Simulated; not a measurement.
TaAs: single-point calculation

- system: TaAs (16 atoms in the cell)
- method: DFT PBE, scalar-relativistic, plane waves, PAW, no spin polarisation

The structure derives from a Materials Project entry. It belongs to a series of runs on one base structure; here: the relaxed cell repeated 4 times. Figures and captions count atoms from 1; the log counts them from 0 in places.

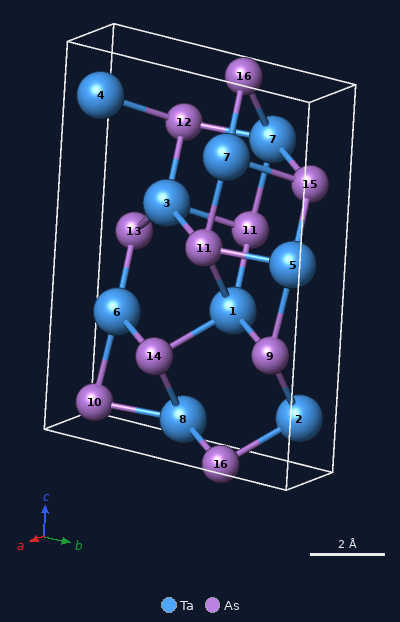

Figure 1. The structure as given in the input (ball-and-stick view of the cell of the calculation, seen slightly off an axis; atoms are numbered from 1 in the order of the input). An atom can appear more than once, as a periodic image.

### Input file
```yaml
crystal:
  lattice:
    - [-3.4628971701, 0.0, 0.0]
    - [-1.7314485851, -5.1943457552, 5.8672939475]
    - [1.7314485851, 8.6572429253, 5.8672939475]
  atoms:
    - { symbol: Ta, position: [0.3749564501, 0.6252177495, 0.3751306497] }
    - { symbol: Ta, position: [0.1249564501, 0.8752177495, 0.1251306497] }
    - { symbol: Ta, position: [0.6249564501, 0.3752177495, 0.6251306497] }
    - { symbol: Ta, position: [0.8749564501, 0.1252177495, 0.8751306497] }
    - { symbol: Ta, position: [0.8124564501, 0.9377177495, 0.5626306497] }
    - { symbol: Ta, position: [0.5624564501, 0.1877177495, 0.3126306497] }
    - { symbol: Ta, position: [0.0624564501, 0.6877177495, 0.8126306497] }
    - { symbol: Ta, position: [0.3124564501, 0.4377177495, 0.0626306497] }
    - { symbol: As, position: [0.7293936949, 0.8530315255, 0.3118189153] }
    - { symbol: As, position: [0.4793936949, 0.1030315255, 0.0618189153] }
    - { symbol: As, position: [0.9793936949, 0.6030315255, 0.5618189153] }
    - { symbol: As, position: [0.2293936949, 0.3530315255, 0.8118189153] }
    - { symbol: As, position: [0.1668936949, 0.1655315255, 0.4993189153] }
    - { symbol: As, position: [0.9168936949, 0.4155315255, 0.2493189153] }
    - { symbol: As, position: [0.4168936949, 0.9155315255, 0.7493189153] }
    - { symbol: As, position: [0.6668936949, 0.6655315255, 0.9993189153] }
basis:
  ecutwfc: 420
kpoints:
  mp_grid: { grid: [14, 6, 5] }
hamiltonian:
  xc: pbe
scf:
  occupations: { method: gaussian, width: 0.15 }
output:
  forces: true
  stress: true
  eigenvalues: true
  write_density: true
  write_potential: true
  elf: true
  volumetric_format: npy
```

Hardware: 2 threads of Oxide Virtual Turin-like (Zen 5), 32 GiB of memory available, shared host.

Command:
```bash
dft run input.yaml --threads 2 --pin off --max-ram 5120MiB --backend cpu --events-out ev --progress --plain --runs-dir out
```

### Log
```
Warning: crystal.symmetry: narrowed to the stabiliser of the k-point mesh — unitary ops 8 → 4; excluded 4 operations that carry a point of the 14×6×5 mesh (shift [0, 0, 0]) off the mesh (the run samples exactly the mesh kpoints.mp_grid names, as under crystal.symmetry.detect: false, and its converged state has the mesh's symmetry, not the crystal's; ε∞, the Born charges and the force constants of a linear response (`dielectric:` by the response, `phonons.method: dfpt`) are averaged over those of the crystal's operations that the state keeps within a tolerance, where `mesh_tensors`, `unaveraged_element` or `gamma_mean_max_change_ev_ang2` stands beside them; a row that `dielectric.field_direction` solves alone is averaged likewise, with nothing beside; a Γ-centred mesh of equal divisions is mapped onto itself by every operation and keeps the whole group, as does a half-shifted one under kpoints.further_shifts: images)
Engine: dft, x86_64-unknown-linux-gnu
Pseudopotentials: kind: paw
Pseudopotential: Ta, paw, valence charge 13, recommended cutoff 420 eV (normal), Ta.paw
Pseudopotential: As, paw, valence charge 15, recommended cutoff 420 eV (normal), As.paw
Functional definition: PBE
  parameter kappa = 0.804
  parameter beta = 0.06672455060314922
  exchange = pbe_x(kappa = kappa, mu = beta*pi^2/3)
  correlation = pbe_c(beta = beta)
Crystal: 16 atoms, lattice volume = 281.434 Å³
Basis set: ecut = 420 eV, 5523 PW (Γ), exchange–correlation on 48×108×144 points (8 copies of the dense FFT grid, shifted against one another)
Bands: 135, of which v1, the nominal top of the filled ones, is band 112 counted from 1 (111 counted from 0)
Symmetry: 4 space group operations
k-points: 212 of 420 (time reversal used)
Non-local potential: Ta, projectors of the file, l = 0: 3, l = 1: 2, l = 2: 2, l = 3: 1
Non-local potential: As, projectors of the file, l = 0: 2, l = 1: 2, l = 2: 3, l = 3: 1
PAW form: soft (Blöchl's): semilocal exchange-correlation on the pseudo side does not see the compensation charge
PAW one-centre angular grid: Ta, 590 points (default); XC on 64 Gauss nodes
PAW one-centre angular grid: As, 590 points (default); XC on 64 Gauss nodes
Initial density: superposition of atomic densities (neutral atoms: chi_scale 0, normalization atom), corrected by the library's trained network
Initial wavefunctions: pseudopotential atomic-orbital guess
Functional: x = pbe(κ = 0.804, μ = 0.2195149727645171), c = pbe(β = 0.06672455060314922)
SCF iter   1: F=—  HF=-118315.844062 eV  |F-HF|=—  |Δ(HF+E_count)|=         —  Δρ=7.27e-3  dr2=1.28e-1  ethr=1.77e-3  ⟨swp⟩=5.5  Hψ=104859  notcnv=0
preconditioner: auto → Kerker (q_TF=auto, 2.626 Å⁻¹)  [metal: Δε(μ)=0.025 eV  Ē_g=7.400 eV  σ=0.150 eV  W_gap=0.10  n_scr=90 (ndim 8)  ℏωp=19.8 eV  f_vac=0.000  D(μ)=1.38/eV (n_scr^D=4)]
the mixing steps aren't corrected for partly filled atomic shells, since the memory limit or a GPU had no room for it. The iterations and, of several solutions, the one reached can differ
SCF iter   2: F=—  HF=-118315.831699 eV  |F-HF|=—  |Δ(HF+E_count)|=   1.24e-2  Δρ=4.05e-3  dr2=3.32e-2  ethr=5.71e-5  ⟨swp⟩=1.0  Hψ=33073  notcnv=0  defer=1
SCF iter   3: F=—  HF=-118315.832652 eV  |F-HF|=—  |Δ(HF+E_count)|=   9.53e-4  Δρ=9.33e-4  dr2=2.00e-3  ethr=1.48e-5  ⟨swp⟩=2.9  Hψ=47606  notcnv=0  defer=1
SCF iter   4: F=—  HF=-118315.831830 eV  |F-HF|=—  |Δ(HF+E_count)|=   8.22e-4  Δρ=3.76e-4  dr2=4.43e-4  ethr=8.95e-7  ⟨swp⟩=2.0  Hψ=47536  notcnv=0  defer=1
SCF iter   5: F=—  HF=-118315.831769 eV  |F-HF|=—  |Δ(HF+E_count)|=   6.10e-5  Δρ=7.70e-5  dr2=2.15e-5  ethr=1.98e-7  ⟨swp⟩=2.0  Hψ=33778  notcnv=0  defer=1
SCF iter   6: F=—  HF=-118315.831986 eV  |F-HF|=—  |Δ(HF+E_count)|=   2.17e-4  Δρ=1.62e-5  dr2=8.47e-7  ethr=9.59e-9  ⟨swp⟩=2.0  Hψ=47624  notcnv=0  defer=1
SCF iter   7: F=-118315.831986 eV  HF=-118315.831986 eV  |F-HF|=1.47e-8  |Δ(HF+E_count)|=   3.46e-8  Δρ=4.34e-6  dr2=7.09e-8  ethr=4.46e-11  ⟨swp⟩=12.4  Hψ=210827  notcnv=0
SCF 1 converged in 7 iterations: F = -118315.831986 eV  dr2 = 7.09e-8
  Residual-converged pass: ⟨swp⟩=1.0  Hψ=29471  notcnv=0  max |occ|·‖R‖ = 7.1e-9 eV (tolerance 1.0e-8 eV)  dr2=7.09e-8  dr2_onsite=9.15e-9  max |Δocc| = 2.4e-11
  greatest PAW one-centre occupation: 0.999 electrons in one spin orbital (limit 2), on the As atom at site 15 (counted from 0), in its partial waves of l = 2
SCF converged after 7 iterations
Free energy (F): -118315.831986 eV
Harris-Foulkes:  -118315.831986 eV  (|F-HF|=1.47e-8)
Internal energy: -118315.815812 eV  (E = F + TS)
E sigma→0 (E₀):  -118315.823899 eV
Entropy (-TS):   -0.016174 eV (-1.011 meV/atom)
Fermi energy:    16.831567 eV
--- Per-component energies (eV) ---
  E_band       = -2256.468222
  E_kinetic    = 3768.844824
  E_local      = -16312.260342  (includes V_loc(G=0)·N_el)
  E_nonlocal   = -5245.378351
  E_hartree    = 8437.569495
  E_xc         = -2391.040696
  E_vxc        = -2280.617019  (∫ρ·V_xc dr)
  E_paw        = -81863.124100  (= ΣΔE_a)
  E_vpaw       = 937.804072  (= ΣTr[D̂ρ^β])
  E_aug_tail   = 0.001233  (compensation charges beyond the density's cutoff)
  E_ewald      = -24710.427876
  E_smearing   = -0.016174  (= −TS)
  E_closure    = -0.000000  (closes the sum)
  Σ components = -118315.831986   (vs F -118315.831986, Δ=0.00e0)
--- Forces (eV/Å), atoms counted from 1 ---
  atom   1  Ta     0.00024914     0.00012904     0.00401560
  atom   2  Ta     0.00024914     0.00012904     0.00401560
  atom   3  Ta     0.00024914     0.00012904     0.00401560
  atom   4  Ta     0.00024914     0.00012904     0.00401560
  atom   5  Ta     0.00002523    -0.00040845    -0.00322110
  atom   6  Ta     0.00002523    -0.00040845    -0.00322110
  atom   7  Ta     0.00002523    -0.00040845    -0.00322110
  atom   8  Ta     0.00002523    -0.00040845    -0.00322110
  atom   9  As    -0.00011037     0.00006144     0.00035476
  atom  10  As    -0.00011037     0.00006144     0.00035476
  atom  11  As    -0.00011037     0.00006144     0.00035476
  atom  12  As    -0.00011037     0.00006144     0.00035476
  atom  13  As    -0.00016402     0.00021804    -0.00115042
  atom  14  As    -0.00016402     0.00021804    -0.00115042
  atom  15  As    -0.00016402     0.00021804    -0.00115042
  atom  16  As    -0.00016402     0.00021804    -0.00115042
  max |Σ_I F_I| component: 4.66e-6 eV/Å
--- Stress (GPa, compression-positive) ---
       -0.003094       0.000443      -0.000400
        0.000443       0.013625       0.001053
       -0.000400       0.001053      -0.011035
  P = ⅓ Tr σ = -0.0002 GPa (-0.002 kbar)
--- Band table (eV; the first three rows and the last of 212) ---
  k-point 0: bands = ["-51.5194", "-51.5142", "-51.5142", "-51.5128", "-51.5107", "-51.5107", "-51.5095", "-51.5080", "-18.9412", "-18.9290", "-18.9290", "-18.9244", "-18.9244", "-18.9180", "-18.9173", "-18.9124", "-18.9106", "-18.8971", "-18.8964", "-18.8964", "-18.8873", "-18.8834", "-18.8812", "-18.8812", "-18.8809", "-18.8767", "-18.8767", "-18.8748", "-18.8748", "-18.8725", "-18.8714", "-18.8711", "-18.8705", "-18.8696", "-18.8693", "-18.8693", "-18.8672", "-18.8626", "-18.8626", "-18.8616", "-18.8598", "-18.8598", "-18.8596", "-18.8592", "-18.8587", "-18.8587", "-18.8574", "-18.8572", "-18.2159", "-18.1428", "-18.1428", "-18.1028", "-18.0766", "-18.0460", "-18.0459", "-18.0278", "-18.0278", "-18.0221", "-18.0221", "-18.0100", "-17.9992", "-17.9807", "-17.9807", "-17.9286", "-17.9286", "-17.9245", "-17.9245", "-17.9040", "-17.8964", "-17.8964", "-17.8793", "-17.8636", "2.9063", "4.1581", "4.1581", "4.8767", "4.8767", "5.1151", "5.3816", "5.4622", "9.6797", "9.9303", "10.6834", "11.1300", "11.1300", "11.6672", "11.6672", "13.0412", "13.2273", "13.2273", "13.4259", "13.7673", "13.9234", "13.9234", "13.9814", "13.9814", "14.3667", "14.3670", "14.4039", "14.5336", "14.5486", "14.6399", "14.6399", "14.9436", "15.0265", "15.0265", "15.2004", "15.2006", "15.3057", "16.5844", "16.8900", "16.8900", "16.8980", "16.8980", "16.9652", "17.7194", "18.0164", "18.0164", "18.2018", "18.3857", "18.7401", "18.7401", "18.9017", "18.9017", "19.0655", "19.1599", "19.2469", "19.8281", "19.8608", "19.8610", "20.0713", "20.0713", "20.1524", "20.1749", "20.5747"]
  k-point 1: bands = ["-51.5191", "-51.5157", "-51.5129", "-51.5128", "-51.5107", "-51.5104", "-51.5096", "-51.5083", "-18.9402", "-18.9313", "-18.9266", "-18.9239", "-18.9234", "-18.9187", "-18.9183", "-18.9129", "-18.9122", "-18.9032", "-18.8947", "-18.8891", "-18.8869", "-18.8827", "-18.8824", "-18.8822", "-18.8807", "-18.8780", "-18.8760", "-18.8754", "-18.8743", "-18.8739", "-18.8726", "-18.8716", "-18.8704", "-18.8699", "-18.8672", "-18.8671", "-18.8668", "-18.8632", "-18.8619", "-18.8618", "-18.8607", "-18.8600", "-18.8598", "-18.8595", "-18.8590", "-18.8580", "-18.8576", "-18.8572", "-18.2132", "-18.1685", "-18.1152", "-18.0986", "-18.0715", "-18.0509", "-18.0455", "-18.0427", "-18.0352", "-18.0199", "-18.0194", "-18.0077", "-18.0006", "-17.9887", "-17.9643", "-17.9385", "-17.9274", "-17.9226", "-17.9101", "-17.9078", "-17.9033", "-17.8905", "-17.8801", "-17.8669", "2.9633", "3.7514", "4.5743", "4.8612", "4.9596", "5.0634", "5.3383", "5.4278", "9.7116", "10.0300", "10.7144", "10.7723", "11.0217", "11.4227", "12.2591", "13.1073", "13.2590", "13.3990", "13.4593", "13.6459", "13.7506", "13.8637", "14.0473", "14.1261", "14.2812", "14.3144", "14.4146", "14.4721", "14.5109", "14.5114", "14.8476", "14.8613", "14.8932", "15.1490", "15.2157", "15.2265", "15.3330", "16.3942", "16.6856", "16.7509", "16.8642", "17.1738", "17.3510", "17.6769", "17.8279", "18.3106", "18.3226", "18.3352", "18.4518", "18.7609", "18.8723", "18.9609", "19.1820", "19.2243", "19.2382", "19.6248", "19.6320", "19.8793", "19.9108", "20.0832", "20.1639", "20.2917", "20.3122"]
  k-point 2: bands = ["-51.5184", "-51.5172", "-51.5126", "-51.5126", "-51.5101", "-51.5099", "-51.5098", "-51.5090", "-18.9374", "-18.9341", "-18.9237", "-18.9224", "-18.9209", "-18.9207", "-18.9204", "-18.9171", "-18.9111", "-18.9084", "-18.8901", "-18.8858", "-18.8856", "-18.8841", "-18.8828", "-18.8809", "-18.8801", "-18.8791", "-18.8785", "-18.8777", "-18.8740", "-18.8736", "-18.8730", "-18.8727", "-18.8701", "-18.8699", "-18.8656", "-18.8646", "-18.8643", "-18.8641", "-18.8627", "-18.8618", "-18.8612", "-18.8609", "-18.8605", "-18.8602", "-18.8584", "-18.8580", "-18.8575", "-18.8573", "-18.2045", "-18.1895", "-18.0896", "-18.0869", "-18.0646", "-18.0645", "-18.0573", "-18.0440", "-18.0407", "-18.0377", "-18.0113", "-18.0048", "-18.0015", "-17.9933", "-17.9486", "-17.9359", "-17.9320", "-17.9184", "-17.9176", "-17.9107", "-17.8914", "-17.8858", "-17.8823", "-17.8763", "3.1312", "3.3998", "4.8473", "4.9562", "5.0150", "5.0865", "5.2264", "5.2833", "9.8688", "10.2144", "10.3016", "10.6714", "10.9804", "11.2183", "12.9036", "13.2734", "13.3629", "13.4575", "13.4866", "13.5561", "13.7027", "13.8406", "13.9034", "14.1135", "14.2024", "14.2082", "14.3182", "14.4388", "14.4433", "14.4646", "14.8237", "14.8259", "15.0889", "15.1558", "15.1792", "15.2212", "15.5793", "15.9403", "16.6158", "16.6949", "17.0697", "17.3477", "17.4512", "17.6030", "18.1023", "18.1654", "18.1876", "18.5740", "18.5961", "18.6713", "18.8077", "18.8525", "19.0559", "19.1402", "19.4904", "19.5053", "19.5852", "19.6734", "19.9998", "20.0136", "20.0626", "20.1311", "20.3715"]
  k-point 211: bands = ["-51.5123", "-51.5118", "-51.5084", "-51.5078", "-51.5077", "-51.5075", "-51.5062", "-51.5062", "-18.9476", "-18.9473", "-18.9444", "-18.9428", "-18.9422", "-18.9366", "-18.9165", "-18.9153", "-18.9061", "-18.9037", "-18.9032", "-18.9001", "-18.8996", "-18.8971", "-18.8964", "-18.8953", "-18.8860", "-18.8854", "-18.8810", "-18.8801", "-18.8758", "-18.8743", "-18.8724", "-18.8724", "-18.8680", "-18.8680", "-18.8648", "-18.8643", "-18.8637", "-18.8627", "-18.8596", "-18.8589", "-18.8574", "-18.8562", "-18.8558", "-18.8552", "-18.8525", "-18.8520", "-18.8516", "-18.8511", "-18.2133", "-18.2101", "-18.1925", "-18.1895", "-18.1660", "-18.1477", "-18.0705", "-18.0670", "-18.0422", "-18.0394", "-18.0354", "-18.0253", "-18.0153", "-18.0007", "-17.9965", "-17.9899", "-17.9352", "-17.9230", "-17.9200", "-17.9085", "-17.8897", "-17.8868", "-17.8858", "-17.8846", "5.1519", "5.1967", "5.4663", "5.4980", "5.5351", "5.5358", "5.6853", "5.6913", "9.7422", "9.8508", "10.7934", "10.8925", "10.9616", "11.0801", "11.1610", "11.3175", "11.8212", "12.0108", "12.2363", "12.4284", "12.4842", "12.6893", "13.2096", "13.3732", "13.6142", "13.6382", "13.7086", "13.7112", "14.1497", "14.2548", "14.3476", "14.4877", "15.3285", "15.4243", "15.5159", "15.5369", "15.8877", "15.8878", "16.0322", "16.2071", "17.4915", "17.7035", "18.2922", "18.5809", "18.6124", "18.9879", "19.2402", "19.3045", "19.4213", "19.5029", "19.5218", "19.5342", "19.5840", "19.5986", "19.8809", "19.9260", "19.9359", "20.0692", "20.1929", "20.2349", "20.3156", "20.3952", "20.4572"]
```

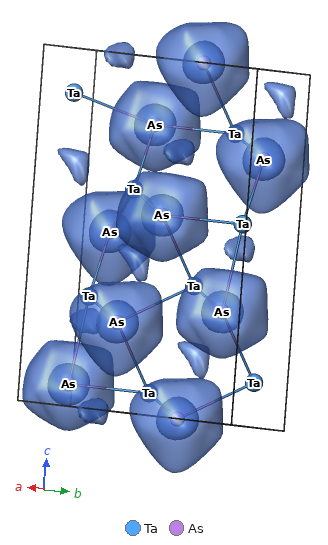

Figure 2. Isosurface of the electron localisation function at 0.5 (blue), seen at an oblique angle. Only the valence region is drawn (cores and ρ < 0.01 e/Å³ removed). Sticks mark near contacts. The outline is the calculation cell. Values along the shortest contacts: Ta–As (2.62 Å): the ELF is about 0.40 at the midpoint (no shared pair; the contact is polar). Core electrons are frozen (PAW), so the fields are smoothed inside the atomic spheres.

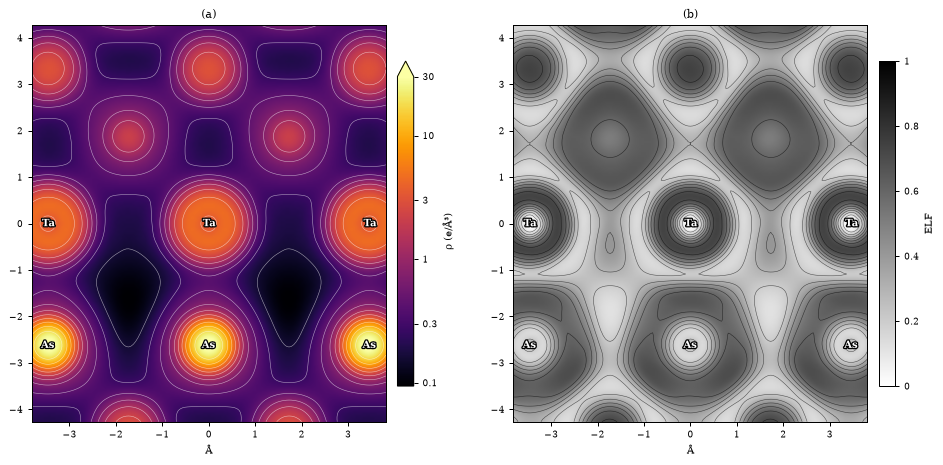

Figure 3. (a) valence electron density; (b) electron localisation function on the (001) plane of the calculation cell. Atoms in the plane: Ta and As. Ta–As (2.62 Å): ρ is about 0.41 e/Å³ halfway; the ELF is about 0.40 at the midpoint; no shared pair; the contact is polar. Away from the nuclei the density in this plane falls to 0.09 e/Å³ at its lowest. The strong features right at Ta lie inside the PAW spheres (semicore, d or f shells) and say nothing about bonding.

### Summary

| quantity | value |
| --- | --- |
| outcome | converged |
| space group (tolerance 0.01 Å) | I4₁md (109) |
| electrons treated | 224 |
| free energy | −118315.8320 eV |
| Fermi energy | 16.832 eV |
| gap on the k-point mesh | none (metallic) |
| pressure | 0.00 GPa |
| largest force (length of the vector) | 0.004 eV/Å |
| wall time | 5.4 min (CPU time 11 min) |
| peak memory | 4.6 GiB |

Warnings of the run: the k-point mesh lowers the symmetry that the run can use. Spin–orbit coupling is left out, which matters for Ta.
